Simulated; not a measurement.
**Run report: SiH₄SeO, single-point calculation**

SiH₄SeO, computed with RKS BLYP-D4/def2-TZVPP.

The geometry comes from this level: PBE0-D4/def2-TZVP.

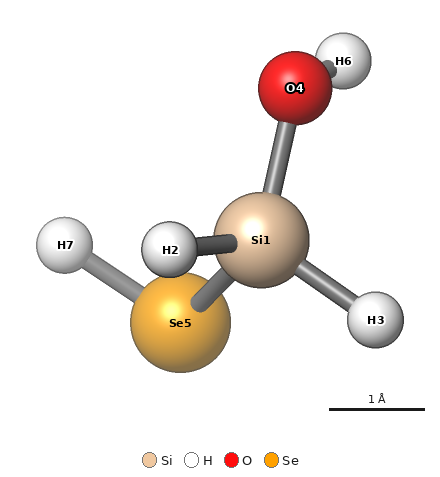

*The structure as given in the input (ball-and-stick view, seen at a tilt; atoms are numbered from 1 in the order of the input).*

Bond lengths as drawn: H–O 0.96 Å, H–Se 1.47 Å, H–Si 1.48 Å, O–Si 1.64 Å and Se–Si 2.28 Å.

The input
```yaml
crystal:
  periodic: [false, false, false]
  atoms:
    - {symbol: Si, position_ang: [-0.607296, 0.202510, 0.253960]}
    - {symbol: H, position_ang: [-0.979702, -0.699410, -0.855419]}
    - {symbol: H, position_ang: [-0.411839, -0.542569, 1.523436]}
    - {symbol: O, position_ang: [-1.831684, 1.292638, 0.340462]}
    - {symbol: Se, position_ang: [1.429851, 1.155811, -0.091899]}
    - {symbol: H, position_ang: [-1.702147, 2.052933, 0.910470]}
    - {symbol: H, position_ang: [1.065709, 1.638902, -1.430861]}
basis:
  gaussian: {orbitals: def2-TZVPP}
hamiltonian: {xc: {name: BLYP}, dispersion: d4}
```

Machine: 4 threads of Arm Neoverse V1, 23 GiB of memory available, shared host.

Launched with:
```bash
dft run in.yaml --threads 4 --pin off --events-out ev --progress --plain --max-ram 9574MiB
```

Log
```
Functional definition: BLYP
  name "BLYP"
  cite "Becke, Phys. Rev. A 38, 3098 (1988) doi:10.1103/PhysRevA.38.3098"
  cite "Lee, Yang & Parr, Phys. Rev. B 37, 785 (1988) doi:10.1103/PhysRevB.37.785"
  parameter beta = 0.0042
  parameter a = 0.04918
  parameter b = 0.132
  parameter c = 0.2533
  parameter d = 0.349
  exchange = b88_x(beta = beta)
  correlation = lyp_c(a = a, b = b, c = c, d = d)
1062 factors; their error is unknown
mean field evaluation 1: about -75336.0394 eV, gradient 6.6e1 eV
mean field evaluation 2: about -75291.0395 eV, gradient 1.6e2 eV
mean field evaluation 4: about -75342.9303 eV, gradient 8.3e0 eV
mean field evaluation 8: about -75343.1098 eV, gradient 2.6e-1 eV
mean field evaluation 16: about -75343.0649 eV, gradient 2.0e-4 eV
mean field -75343.06490700 eV, -2768.8065659688 hartree, gradient 5.1e-5 eV, S^2 0.000000; 0 other end points of the search recorded, 0 dependent functions left out
reference -75343.06522191 eV, -2768.8065775412 hartree; 30, 30 occupied and 147, 147 virtual orbitals, 1062 factors
Total energy: -75343.36793795 eV, -2768.8177021505 hartree
```

Key numbers

```tsv
quantity	value
outcome	converged
total energy	−75343.3679 eV
mean-field energy	−75343.0652 eV
dispersion energy	−0.3027 eV
SCF solution under orbital rotations	stable
wall time	1.3 s (CPU time 4.6 s)
peak memory	0.44 GiB
```
